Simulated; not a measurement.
# Relaxation around Re on the W site in Na₂WO₄

Re on the W site in Na₂WO₄, a crystal with space group Fd3̄m: charge state −2, in a supercell of 56 atoms whose total spin moment was set to 3 μB. The atoms were relaxed with PBEsol.

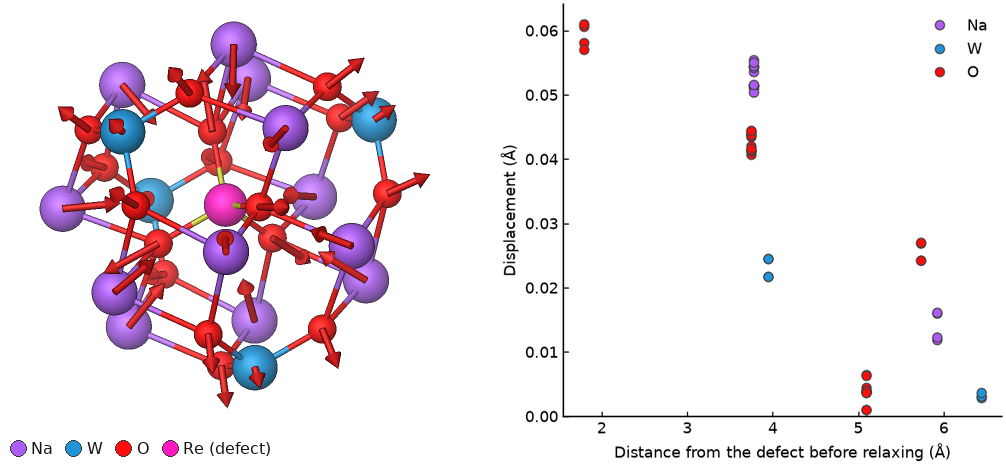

Left: the surroundings of the defect before relaxing, with arrows 25 times as long as the displacements. Right: how far each other atom moves.

The nearest neighbours of the Re atom are four O. Their distance from it grows from 1.79 to 1.85 Å on average. The largest displacement of another atom is 0.06 Å; beyond 4.6 Å, half the shortest distance between a defect and its periodic image, no atom moves by more than 0.03 Å.

The run (relaxation of atoms, PBEsol, spin-polarised, Na16ReW7O32, 56 atoms, charge -2, k-mesh 1×1×1, cutoff 420 eV) took 36 s on 4 threads of Arm Neoverse V2, shared host.
